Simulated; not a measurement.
Consider FeNi.

Input file:

```
crystal:
  lattice:
    - [2.5141570365, 0.0, 0.0]
    - [0.0, 2.5141570365, 0.0]
    - [0.0, 0.0, 3.5795612027]
  atoms:
    - { symbol: Fe, position: [0.0, 0.0, 0.0], spin: 2.93 }
    - { symbol: Ni, position: [0.5, 0.5, 0.5], spin: 0.75 }
basis:
  ecutwfc: 420
kpoints:
  mp_grid: { grid: [16, 16, 12] }
hamiltonian:
  xc: pbe
scf:
  occupations: { method: gaussian, width: 0.2 }
output:
  forces: true
  stress: true
  eigenvalues: true
  populations: true
  write_density: true
  write_potential: true
  elf: true
  volumetric_format: npy
magnetization:
  spin_polarized: true
relax:
  adjacent_minimum: "off"
  f_tol: 0.001
  max_steps: 60
  cell: { stress_tol: 0.01 }
```

Run with:

```sh
dft run input.yaml --threads 1 --pin off --max-ram 2560MiB --backend cpu --events-out ev --progress --plain --runs-dir out
```

Below, planes, directions and counts refer to the conventional cell (a = 2.51 Å, b = 2.51 Å, c = 3.58 Å, α = 90.00°, β = 90.00°, γ = 90.00°).

The fields are those of the relaxed geometry.

Space group P4/mmm; spin-polarised.

Computed with DFT PBE, scalar-relativistic, plane waves, PAW.

### What will maps of the valence pseudo-density, electron localisation function and spin density show?

Ni–Ni (2.51 Å): the density is about 0.33 e/Å³ at the midpoint; the ELF is about 0.25 at the midpoint (no shared electron pair shows on this line).
Fe–Fe (2.51 Å): ρ at the midpoint is about 0.33 e/Å³; the ELF is about 0.25 at the midpoint; no localised pair shows between them.
Fe–Ni (2.52 Å): ρ is about 0.31 e/Å³ halfway; the ELF is about 0.25 at the midpoint: no shared electron pair shows on this line.
The spin density sits on Fe: +2.7 μB; Ni: +0.7 μB in one cell of 2 atoms: parallel moments (a ferromagnetic arrangement) in this solution. The cell of the calculation (2 atoms) carries 3.3 μB of net spin moment.

### Does the calculation make it a metal, or give it a gap?

It is metallic or semimetallic at this level of theory: no gap opens.

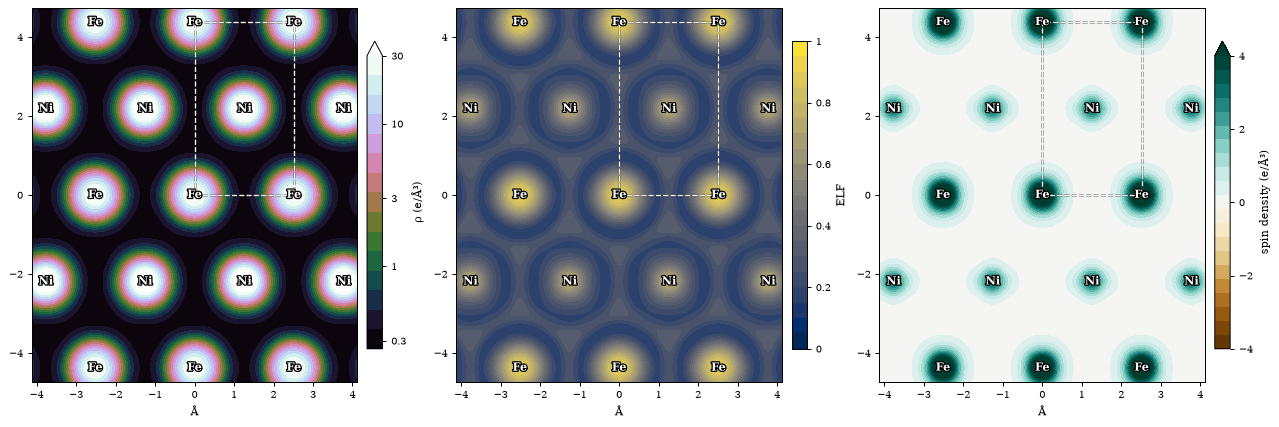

Computed valence pseudo-density, electron localisation function and spin density on the (101̄) plane of the conventional cell, in this order. 

Core electrons are frozen (PAW), and the valence fields are smoothed inside the atomic spheres.

Timing: the PBE cell relaxation behind this (2 atoms in its input) needed 4.1 min of wall time on one thread of Intel Xeon at 2.5 GHz (Skylake/Cascade Lake), with a peak memory of 0.58 GiB. The host was shared, and the program was a development build.
